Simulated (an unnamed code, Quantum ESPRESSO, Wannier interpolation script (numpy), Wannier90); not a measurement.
**Co: intrinsic Hall effects**

Aim: the intrinsic anomalous Hall and Nernst conductivities of Co, and how far they are converged.

Calculated with the unnamed code; PBE, plane waves, spinors with spin–orbit coupling; Wannier interpolation.

**What experiment says.** Anomalous Hall conductivity: 480 S/cm (counted along the magnetisation); hexagonal cobalt, as quoted in X. Wang, D. Vanderbilt, J. R. Yates and I. Souza, arXiv:0708.0858 (2007), Table II.

## (1) The starting structure

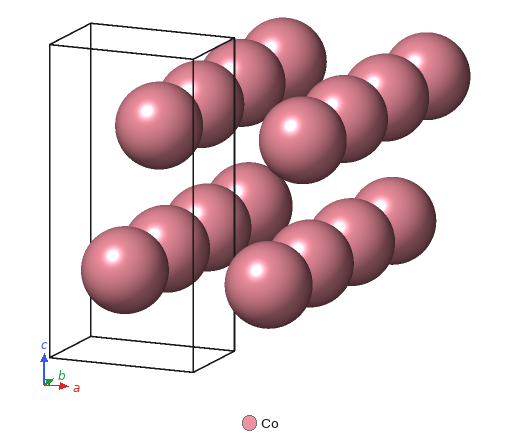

The starting structure, seen slightly off an axis (cobalt pink). 2×4×1 cells are drawn.

The cell is taken from the Crystallography Open Database. 

## (2) SCF on spinors

Anomalous and spin Hall currents need spin–orbit coupling here, so the states are spinors from the start. The run fixes the density and the energy scale for the windows of the Wannier step. With the coupling on, the direction of the moments lowers the symmetry and decides which components may be finite. A path through the zone is solved too, as a test for the model.

Starting order: parallel moments, majority spin along (1.00, 0.00, 0.00).

The input, input.yaml:

```yaml
crystal:
  lattice:
    - [2.5074, 0.0, 0.0]
    - [-1.2537, 2.1714720974, 0.0]
    - [0.0, 0.0, 4.0699]
  atoms:
    - { symbol: Co, position: [0.3333333333, 0.6666666667, 0.25], spin: 1.8, spin_axis: [1.0, 0.0, 0.0] }
    - { symbol: Co, position: [0.6666666667, 0.3333333333, 0.75], spin: 1.8, spin_axis: [1.0, 0.0, 0.0] }
kpoints:
  mp_grid: { grid: [10, 10, 5] }
  band_path:
    path:
      - [0.0, 0.0, 0.0]
      - [0.5, 0.0, 0.0]
      - [0.3333333333, 0.3333333333, 0.0]
      - [0.0, 0.0, 0.0]
      - [0.0, 0.0, 0.5]
      - [0.5, 0.0, 0.5]
    npoints: 15
scf:
  occupations: { method: fermi_dirac, width: 0.05 }
  n_extra_bands: 20
  max_iter: 120
hamiltonian:
  xc: pbe
  pseudopotentials: { kind: nc_fr }
magnetization:
  noncollinear: true
  spin_orbit: true
basis:
  ecutwfc: 1040.0
output:
  write_bands: true
  eigenvalues: true
checkpoint:
  write: ck
```

Run with:

```
> dft run input.yaml --threads 4 --pin off --max-ram 8192MiB --backend cpu --events-out ev --progress --plain --runs-dir out
```

Numbers of over 12 decimals in the logs are rounded to 6 here.

What it wrote:

```text
Warning: basis.ecutwfc = 1040 eV is below the records' recommended 1306.14654 eV, and the density's cutoff is lower with it unless basis.ecutrho_ratio is high enough to keep the records' density cutoff: compare with a run at a higher cutoff
scf.n_extra_bands = 20 over 34 filled bands (N_el = 34.0): the run solves 54 bands
Engine: dft, aarch64-unknown-linux-gnu
Pseudopotentials: kind: nc_fr
Pseudopotential: Co, nc_fr, valence charge 17, recommended cutoff 1306.14654 eV (normal), Co.nc_fr.paw (PseudoDojo's, or run here from an input of PseudoDojo's: the run reads no file of this project's for it)
Functional definition: PBE
  parameter kappa = 0.804
  parameter beta = 0.066725
  exchange = pbe_x(kappa = kappa, mu = beta*pi^2/3)
  correlation = pbe_c(beta = beta)
Crystal: 2 atoms, lattice volume = 22.160 Å³
Basis set: ecut = 1040 eV, 1737 PW (Γ)
Bands: 54, of which v1, the nominal top of the filled ones, is band 34 counted from 1 (33 counted from 0)
Symmetry: 4 space group operations + 4 with time reversal
Magnetic group: BNS 63.463 (UNI 561), of the structure as read, at distance tolerance 2.8e-5 Å
k-points: 93 of 500 (time reversal used)
Projection manifold: j_resolved (fully-relativistic pseudo-atomic orbitals)
Non-local potential: Co, projectors of the file, l = 0: 2, l = 1: 4, l = 2: 4
Initial density: superposition of atomic densities (chi_scale 0.1, normalization cell)
Starting moments: Σ|m| = 3.6 μB on 2 of 2 sites
Initial wavefunctions: pseudopotential atomic-orbital guess
Functional: x = pbe(κ = 0.804, μ = 0.219515), c = pbe(β = 0.066725)
iter 1 solved again at ethr=3.86e-4 eV; its pass at ethr=3.10e-3 eV (dr2=1.31e-1 eV) is discarded
SCF iter   1: F=—  HF=-8327.177829 eV  |F-HF|=—  |Δ(HF+E_count)|=         —  Δρ=1.31e-1  dr2=1.46e-1  dr2_m=8.77e-1  ethr=3.86e-4  |M|=3.27e0 ∫|m|=3.33e0 μB  |m|>n=0.0e0 m-floor=0.0e0 τ_xc=0.0e0 mc-row=0.0e0  β_m=0.30  ⟨swp⟩=3.1  Hψ=38534  notcnv=0
eigensolver tolerance schedule calibrated: the retry pair's looser diagonalisation under-reported the residual by θ = 0.10 (0.11/decade); ethr = c·dr2/N_el runs at the constant in force after the calibration composes with the one it found (an armed cap, an earlier calibration), c = 7.9e-2
preconditioner: auto → none  [metal: Δε(μ)=0.011 eV  Ē_g=14.411 eV  σ=0.050 eV  W_gap=0.06  n_scr=8 (ndim 8)  ℏωp=33.5 eV  f_vac=0.000  D(μ)=2.47/eV (n_scr^D=34)  sad-step TF]
SCF iter   2: F=—  HF=-8327.235969 eV  |F-HF|=—  |Δ(HF+E_count)|=   5.81e-2  Δρ=9.47e-2  dr2=2.79e-2  dr2_m=4.55e-1  ethr=3.39e-4  |M|=3.29e0 ∫|m|=3.40e0 μB  |m|>n=0.0e0 m-floor=0.0e0 τ_xc=1.2e-4 mc-row=0.0e0  β_m=1.00  ⟨swp⟩=2.9  Hψ=9635  notcnv=0  defer=5
SCF iter   3: F=—  HF=-8327.351754 eV  |F-HF|=—  |Δ(HF+E_count)|=   1.16e-1  Δρ=2.19e-2  dr2=3.63e-3  dr2_m=2.44e-2  ethr=6.47e-5  |M|=3.33e0 ∫|m|=3.60e0 μB  |m|>n=0.0e0 m-floor=0.0e0 τ_xc=2.1e-4 mc-row=0.0e0  β_m=1.00  ⟨swp⟩=3.0  Hψ=10553  notcnv=0  defer=403
SCF iter   4: F=—  HF=-8327.364273 eV  |F-HF|=—  |Δ(HF+E_count)|=   1.25e-2  Δρ=9.38e-3  dr2=7.33e-4  dr2_m=4.47e-3  ethr=8.41e-6  |M|=3.36e0 ∫|m|=3.68e0 μB  |m|>n=0.0e0 m-floor=0.0e0 τ_xc=3.3e-4 mc-row=0.0e0  β_m=1.00  ⟨swp⟩=2.0  Hψ=8845  notcnv=0  defer=889
SCF iter   5: F=—  HF=-8327.365943 eV  |F-HF|=—  |Δ(HF+E_count)|=   1.67e-3  Δρ=3.81e-3  dr2=3.02e-4  dr2_m=7.37e-4  ethr=1.70e-6  |M|=3.37e0 ∫|m|=3.72e0 μB  |m|>n=0.0e0 m-floor=0.0e0 τ_xc=4.4e-4 mc-row=0.0e0  β_m=0.30  ⟨swp⟩=2.2  Hψ=7324  notcnv=0  defer=889
Mixer restart at iter 5: flushing history
spin-set hold released at iteration 5 (site moments contracting): the magnetisation degrees of freedom join the quasi-Newton model from the next iteration; the mixer history was flushed
SCF iter   6: F=—  HF=-8327.365989 eV  |F-HF|=—  |Δ(HF+E_count)|=   4.59e-5  Δρ=3.04e-3  dr2=1.86e-5  dr2_m=4.69e-4  ethr=7.00e-7  |M|=3.37e0 ∫|m|=3.72e0 μB  |m|>n=0.0e0 m-floor=0.0e0 τ_xc=5.3e-4 mc-row=0.0e0  β_m=0.51  ⟨swp⟩=2.0  Hψ=5718  notcnv=0  defer=925
SCF iter   7: F=—  HF=-8327.366244 eV  |F-HF|=—  |Δ(HF+E_count)|=   2.55e-4  Δρ=1.77e-3  dr2=1.32e-4  dr2_m=1.59e-4  ethr=4.32e-8  |M|=3.38e0 ∫|m|=3.73e0 μB  |m|>n=0.0e0 m-floor=0.0e0 τ_xc=7.1e-4 mc-row=0.0e0  β_m=0.56  ⟨swp⟩=2.8  Hψ=7642  notcnv=0  defer=934
SCF iter   8: F=—  HF=-8327.366278 eV  |F-HF|=—  |Δ(HF+E_count)|=   3.44e-5  Δρ=9.56e-5  dr2=7.81e-7  dr2_m=1.29e-7  ethr=4.32e-8  |M|=3.38e0 ∫|m|=3.73e0 μB  |m|>n=0.0e0 m-floor=0.0e0 τ_xc=9.4e-4 mc-row=0.0e0  β_m=0.71  ⟨swp⟩=2.9  Hψ=7741  notcnv=0  defer=934
SCF iter   9: F=-8327.366278 eV  HF=-8327.366278 eV  |F-HF|=7.71e-9  |Δ(HF+E_count)|=   5.15e-8  Δρ=1.46e-5  dr2=1.07e-8  dr2_m=8.08e-9  ethr=2.32e-10  |M|=3.38e0 ∫|m|=3.73e0 μB  |m|>n=0.0e0 m-floor=0.0e0 τ_xc=9.6e-4 mc-row=0.0e0  ⟨swp⟩=8.0  Hψ=24427  notcnv=0
SCF 1 converged in 9 iterations: F = -8327.366278 eV  dr2 = 1.07e-8
NSCF: frozen V_eff on 76 k-points
SCF converged after 9 iterations
Magnetization: |M| = 3.3782 μB,  M = (+3.3782, +0.0000, +0.0000) μB
Absolute magnetization: 3.7340 μB (∫|m|)
  site 0: m = (+1.7704, -0.0000, +0.0000) μB, |m| = 1.7704 μB  (R = 1.03 Å)
  site 1: m = (+1.7704, -0.0000, -0.0000) μB, |m| = 1.7704 μB  (R = 1.03 Å)
Free energy (F): -8327.366278 eV
Harris-Foulkes:  -8327.366278 eV  (|F-HF|=7.71e-9)
Internal energy: -8327.351287 eV  (E = F + TS)
E sigma→0 (E₀):  -8327.358783 eV
Entropy (-TS):   -0.014991 eV (-7.496 meV/atom)
Fermi energy:    18.727752 eV
--- Per-component energies (eV) ---
  E_band       = -488.280092
  E_kinetic    = 3685.152546
  E_local      = -6138.442588  (includes V_loc(G=0)·N_el)
  E_nonlocal   = -1023.900871
  E_hartree    = 2066.168547
  E_xc         = -1525.054517
  E_vxc        = -1143.426218  (∫ρ·V_xc dr)
  E_ewald      = -5391.274405
  E_smearing   = -0.014991  (= −TS)
  E_closure    = -0.000000  (closes the sum)
  Σ components = -8327.366278   (vs F -8327.366278, Δ=0.00e0)
--- Band table (eV; the first three rows and the last of 93) ---
  k-point 0: bands = [... 30 lower, 17.8599, 17.8600, 18.2026, 18.2027, 18.4066, 18.5411, 18.6394, 18.6423, ... 16 higher]
  k-point 1: bands = [... 30 lower, 17.7030, 17.7237, 17.7901, 17.7945, 18.0942, 18.0944, 18.8707, 18.8723, ... 16 higher]
  k-point 2: bands = [... 30 lower, 17.5720, 17.5784, 17.7546, 17.7555, 17.8850, 17.8852, 19.2980, 19.2986, ... 16 higher]
  k-point 92: bands = [... 30 lower, 17.7592, 18.0404, 18.4161, 18.8590, 19.7490, 20.1007, 20.3719, 21.5939, ... 16 higher]
```

It took 63 s on 4 threads of Arm Neoverse N1, shared host; peak memory 0.81 GiB.

Read from the output:

| Item | Value |
| --- | --- |
| Fermi energy | 18.73 eV |
| magnetization | 3.378 μB |

Spin moment about the atom, smooth weight 0.5 Å wide by atom:

```
atom  x (μB)  y (μB)  z (μB)  size
 Co1    1.71    0.00    0.00  1.71
 Co2    1.71    0.00    0.00  1.71
```

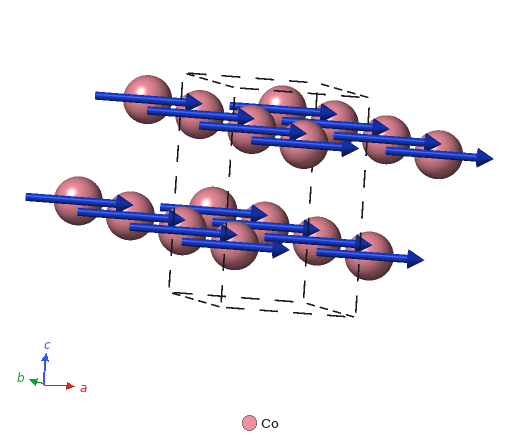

Spin moment about the atom, smooth weight 0.5 Å wide as arrows, the longest 1.71 μB. 2×4×1 cells are drawn.

The run ends ferromagnetic, in the typed pattern.

The cutoff lies under the one recommended for these potentials, to save time; total energies need not be converged at it.

## (3) Overlaps and projections

Hall sums need up to millions of k-points, far too many to solve directly. Wannier functions carry the Hamiltonian from a coarse mesh to any point. States in the frozen window are kept exactly on the mesh, and the wide outer window gives the s and p orbitals states to project on.

Trial orbitals: Co 4s, Co 4p and Co 3d (36 spinor functions). The windows are counted from the Fermi energy of the run before: outer to 48.0 eV above it, frozen to 3.0 eV.

input.yaml, the sections that differ from step 2:

```yaml
kpoints:
  mp_grid: { grid: [10, 10, 5] }
checkpoint:
  read: ck
  post_process_only: true
output:
  wannier:
    kmesh: [6, 6, 4]
    projections:
      - { species: Co, l: s, shell: 4 }
      - { species: Co, l: p, shell: 4 }
      - { species: Co, l: d, shell: 3 }
    seedname: w
    disentanglement:
      window: [9.63, 66.73]
      frozen_window: [9.63, 21.73]
      conv_tol: 1.0e-07
      mix: 1.0
    minimise: true
    conv_tol: 1.0e-05
    max_iter: 1500
    write_tb: true
    ahc: { kmesh: [18, 18, 12], sigma_tolerance_s_per_cm: 10.0 }
# crystal, scf, hamiltonian, magnetization, basis: as in step 2
```

What it wrote:

```text
[...]
Co: the file doesn't list 4p, so it is added from the neutral free atom
[...]
Crystal: 2 atoms, lattice volume = 22.160 Å³
Basis set: ecut = 1040 eV, 1737 PW (Γ)
Bands: 54, of which v1, the nominal top of the filled ones, is band 34 counted from 1 (33 counted from 0)
Symmetry: 4 space group operations + 4 with time reversal
[...]
k-points: 93 of 500 (time reversal used)
Projection manifold: j_resolved (fully-relativistic pseudo-atomic orbitals)
[...]
Starting moments: Σ|m| = 3.6 μB on 2 of 2 sites; this step starts from the density that it was given
[...]
NSCF: frozen V_eff on 93 k-points
SCF 1: post-processed at a frozen density
[...]
WARN: eigensolver did not converge (k=2): 2 band(s) unlocked after 2 eigensolves, warm-restarted (20 sweeps on the last) at ethr=3.12e-12 eV (storage-precision floor; scheduled 1.00e-12 eV) (lowest unlocked band 52, counted from 0; max residual 9.84e-4 eV among the unlocked bands, 9.84e-4 eV over every band; other slots of this pass that fall short are told together in one closing line; warning suppressed until the next SCF loop or pass starts)
[...]
post-processed at a frozen density (a non-self-consistent diagonalisation pass)
Frozen density: held to its close (this run's Kohn–Sham map moves it by 1.000 times the closing residual that it is held to, a close tighter than 2.5e-8 e/Å³ being held as that figure; up to 4 times is held)
Magnetization: |M| = 3.3782 μB,  M = (+3.3782, +0.0000, +0.0000) μB
Absolute magnetization: 3.7340 μB (∫|m|)
  site 0: m = (+1.7704, -0.0000, +0.0000) μB, |m| = 1.7704 μB  (R = 1.03 Å)
  site 1: m = (+1.7704, -0.0000, -0.0000) μB, |m| = 1.7704 μB  (R = 1.03 Å)
Free energy (F): -8327.366278 eV
[...]
Internal energy: -8327.351287 eV  (E = F + TS)
E sigma→0 (E₀):  -8327.358783 eV
Entropy (-TS):   -0.014991 eV (-7.496 meV/atom)
Fermi energy:    18.727752 eV
[...]
--- Band table (eV; the first three rows and the last of 93) ---
  k-point 0: bands = [... 30 lower, 17.8599, 17.8600, 18.2026, 18.2027, 18.4066, 18.5411, 18.6394, 18.6423, ... 16 higher]
  k-point 1: bands = [... 30 lower, 17.7030, 17.7237, 17.7901, 17.7945, 18.0942, 18.0944, 18.8707, 18.8723, ... 16 higher]
  k-point 2: bands = [... 30 lower, 17.5720, 17.5784, 17.7546, 17.7555, 17.8850, 17.8852, 19.2980, 19.2986, ... 16 higher]
  k-point 92: bands = [... 30 lower, 17.7592, 18.0404, 18.4161, 18.8590, 19.7490, 20.1007, 20.3719, 21.5939, ... 16 higher]
Wannier search: line search 1 of at most 1500: gauge-dependent spread (as the search counts it) 15.1884302 Å², largest recent change 7.8e0 Å² and fall left 1.4e-1 Å² against conv_tol 1.0e-5 Å², 0 stops escaped
WARN: <dir> 2362 periodic images of 2302 elements of H(R) lie 4.88e-4 to 1.95e-3 Å beyond their element's nearest image, near the 9.77e-4 Å window within which an element is shared among its images; whether they share it moves the interpolated H(k) by 1.8e-2 eV (Frobenius norm, root mean square over the Brillouin zone); at the model's own mesh points H(k) does not change
```

It took 13 min on 4 threads; peak memory 1.8 GiB.

This step gave:

```yaml
gauge_invariant_spread: 19.27 Å²
total_spread: 23.33 Å²
line_searches_of_the_spread: 64
subspace_iterations: 525
mean_miss_of_frozen_states_between_mesh_points: 0.004987 eV
```

w.ahc.toml

```text
mesh = [18, 18, 12]
sigma_tolerance_s_per_cm = 10.0
# the errors of sigma are of its sum over the zone: they say nothing of the Wannier model that is summed
dis_n_iter = 525
dis_converged = true
minimise_n_iter = 64
minimise_converged = true
minimise_end = "settled"
b_vectors_match_mmn = true
fermi_source = "both-meshes"

[[fermi]]
fermi_ev = 18.7271
sigma_source = "wannier-interpolation"
sigma_s_per_cm = [-174.9129, 1.0804, 1.8245]

[fermi.scan]
fermi_ev = 18.7271
bz_sum = "stratified"
sigma_s_per_cm = [-174.9129, 1.0804, 1.8245]
sigma_error_s_per_cm = [3.6564, 2.9591, 2.6197]
stratified_sigma_s_per_cm = [-174.9129, 1.0804, 1.8245]
stratified_standard_error_s_per_cm = [3.6564, 2.9591, 2.6197]
near_crossing_error_s_per_cm = 9.9635
filled_states_min_max = [14, 22]
cells_refined = 2913

[fermi.scan.terms_ang2]
omega_bar = [-0.0025, 0.0000, -0.0000]
d_a = [0.0072, 0.0000, 0.0001]
d_d = [0.1545, -0.0010, -0.0017]
```

The run warns that some states missed the solver's threshold; the test on the path below shows whether that reached the model.

(Continued in part 2 of 2.)

[Logs and program files are shortened in this print: banners, set-up blocks, solver, clock and traceback lines can be left out without a mark of their own.]

[Logs are printed without paths, hosts, clocks, repeated set-up lines and the standing remarks that a program may print on its own settings, such as how far it seeks lower states.]

[Hosts, paths, dates, database ids (printed as entryN), source tags and the programs' standing remarks are cut or masked in the printed files.]

[Where a cell is said to come from a database of computed structures, the database is the Materials Project.]

[Lattice constants of own cells that a recipe calls measured were typed without a cited source.]

[This study's Quantum ESPRESSO runs used version 7.5.]
